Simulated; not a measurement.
## Run report: Si12C12I, geometry relaxation (part 1 of 4)

- system: Si12C12I (slab, 25 atoms in the cell)
- method: DFT LDA, scalar-relativistic, plane waves, PAW, PAW set soft_1, spin-polarised

The structure derives from an entry of the Crystallography Open Database. The input holds or restrains some coordinates. Figures and captions count atoms from 1; the log counts them from 0 in places.

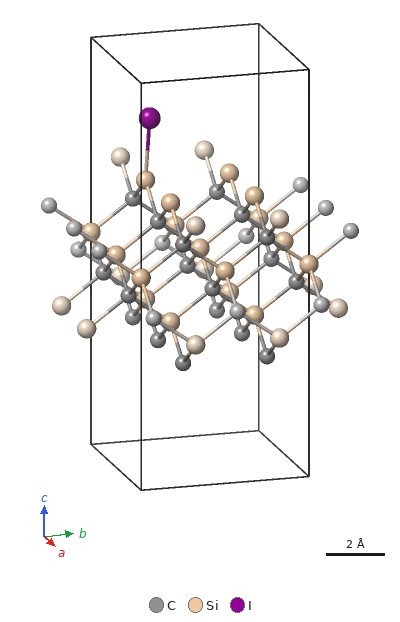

Fig. 1: The input geometry (ball-and-stick view of the cell of the calculation, with the vacuum cut short, seen slightly off an axis; neighbours outside the cell are drawn fainter).

Key numbers:

| quantity | value |
| --- | --- |
| outcome | converged under the restraints of the input |
| electrons treated | 113 |
| free energy | −17557.1679 eV |
| work function, top face | 5.07 eV |
| work function, bottom face | 6.99 eV |
| Fermi energy | −0.332 eV |
| gap on the k-point mesh | none (metallic) |
| net moment of the cell | 1.83 μB |
| integrated absolute moment | 4.29 μB |
| final volume | 783.53 Å³ |
| work function (upper face) | 5.07 eV |
| largest force (length of the vector) at the end, held atoms and coordinates included | 2.617 eV/Å |
| hardware | 4 threads of Arm Neoverse N1, 98 GiB of memory available, shared host |
| wall time | 11 min (CPU time 43 min) |
| peak memory | 3.1 GiB |

The electronic state found may not be the lowest one. Notes on the run: the PAW datasets were made with another functional.

Input file:
```yaml
crystal:
  lattice:
    - [6.1222252077, 0.0, 0.0]
    - [0.0, 6.1222252077, 0.0]
    - [0.0, 0.0, 20.9044993561]
  atoms:
    - { symbol: C, position: [0.0, 0.25, 0.1913463667] }
    - { symbol: C, position: [0.0, 0.75, 0.1913463667] }
    - { symbol: C, position: [0.5, 0.25, 0.1913463667] }
    - { symbol: C, position: [0.5, 0.75, 0.1913463667] }
    - { symbol: Si, position: [0.25, 0.25, 0.2431183189] }
    - { symbol: Si, position: [0.25, 0.75, 0.2431183189] }
    - { symbol: Si, position: [0.75, 0.25, 0.2431183189] }
    - { symbol: Si, position: [0.75, 0.75, 0.2431183189] }
    - { symbol: C, position: [0.25, 0.0, 0.294890271] }
    - { symbol: C, position: [0.25, 0.5, 0.294890271] }
    - { symbol: C, position: [0.75, 0.0, 0.294890271] }
    - { symbol: C, position: [0.75, 0.5, 0.294890271] }
    - { symbol: Si, position: [0.0, 0.0, 0.3454508582] }
    - { symbol: Si, position: [0.0, 0.5, 0.3454508582] }
    - { symbol: Si, position: [0.5, 0.0, 0.3454508582] }
    - { symbol: Si, position: [0.5, 0.5, 0.3454508582] }
    - { symbol: C, position: [0.0, 0.25, 0.3975221328] }
    - { symbol: C, position: [0.0, 0.75, 0.3975221328] }
    - { symbol: C, position: [0.5, 0.25, 0.3975221328] }
    - { symbol: C, position: [0.5, 0.75, 0.3975221328] }
    - { symbol: Si, position: [0.25, 0.25, 0.4498791957] }
    - { symbol: Si, position: [0.25, 0.75, 0.4498791957] }
    - { symbol: Si, position: [0.75, 0.25, 0.4498791957] }
    - { symbol: Si, position: [0.75, 0.75, 0.4498791957] }
    - { symbol: I, position: [0.3333333333, 0.25, 0.5639426156], spin: 1.0 }
basis:
  ecutwfc: 420
kpoints:
  mp_grid: { grid: [5, 5, 1] }
hamiltonian:
  xc: lda
  pseudopotentials: { kind: paw, paw: { folder: soft_1 } }
scf:
  occupations: { method: gaussian, width: 0.05 }
output:
  forces: true
  eigenvalues: true
  populations: true
magnetization:
  spin_polarized: true
relax:
  adjacent_minimum: "off"
  f_tol: 0.025
  max_steps: 16
  constraints:
    - { sites: [0, 1, 2, 3, 4, 5, 6, 7, 8, 9, 10, 11, 12, 13, 14, 15, 16, 17, 18, 19, 20, 21, 22, 23] }
    - { sites: [24], fix: xy }
efield:
  axis: 3
  dipole_correction: true
  ramp_width: 0.04
```

Command:
```bash
dft run input.yaml --threads 4 --pin off --max-ram 12288MiB --backend cpu --events-out ev --progress --plain --runs-dir out
```

Log:
```
Warning: [file] the record states the generating functional pbe (its physics header spells it `PBE`), which answers neither for hamiltonian.xc's functional nor for the lda family's — results may be inconsistent (PPs are generated against a specific XC)
Warning: [file] the record states the generating functional pbe (its physics header spells it `PBE`), which answers neither for hamiltonian.xc's functional nor for the lda family's — results may be inconsistent (PPs are generated against a specific XC)
Warning: [file] the record states the generating functional pbe (its physics header spells it `PBE`), which answers neither for hamiltonian.xc's functional nor for the lda family's — results may be inconsistent (PPs are generated against a specific XC)
Engine: dft, aarch64-unknown-linux-gnu
Pseudopotentials: kind: paw
Pseudopotential: C, paw, valence charge 4, recommended cutoff 420 eV (normal), [file]
Pseudopotential: Si, paw, valence charge 4, recommended cutoff 420 eV (normal), [file]
Pseudopotential: I, paw, valence charge 17, recommended cutoff 420 eV (normal), [file]
Functional definition: SPW92
  exchange = slater_x
  correlation = pw_c
Crystal: 25 atoms, lattice volume = 783.535 Å³
Basis set: ecut = 420 eV, 15353 PW (Γ)
Bands: 82, of which v1, the nominal top of the filled ones, is band 57 counted from 1 (56 counted from 0)
Symmetry: 2 space group operations
k-points: 9 of 25 (time reversal used)
Non-local potential: C, projectors of the file, l = 0: 2, l = 1: 2, l = 2: 1
Non-local potential: Si, projectors of the file, l = 0: 2, l = 1: 2, l = 2: 1
Non-local potential: I, projectors of the file, l = 0: 2, l = 1: 2, l = 2: 2, l = 3: 1
PAW form: soft (Blöchl's): semilocal exchange-correlation on the pseudo side does not see the compensation charge
PAW frozen core: C, regenerated for the run's functional, and the local potential with it (the file was generated under x = pbe(κ = 0.804, μ = 0.2195149727645171), c = pbe(β = 0.06672455060314922))
PAW frozen core: Si, regenerated for the run's functional, and the local potential with it (the file was generated under x = pbe(κ = 0.804, μ = 0.2195149727645171), c = pbe(β = 0.06672455060314922))
PAW frozen core: I, regenerated for the run's functional, and the local potential with it (the file was generated under x = pbe(κ = 0.804, μ = 0.2195149727645171), c = pbe(β = 0.06672455060314922))
PAW one-centre angular grid: C, 110 points (default); XC on 64 Gauss nodes
PAW one-centre angular grid: Si, 110 points (default); XC on 64 Gauss nodes
PAW one-centre angular grid: I, 590 points (default); XC on 64 Gauss nodes
Initial density: superposition of atomic densities (neutral atoms: chi_scale 0, normalization atom)
Starting moments: Σ|m| = 1 μB on 1 of 25 sites
Initial wavefunctions: pseudopotential atomic-orbital guess
Functional: x = slater, c = lda
```
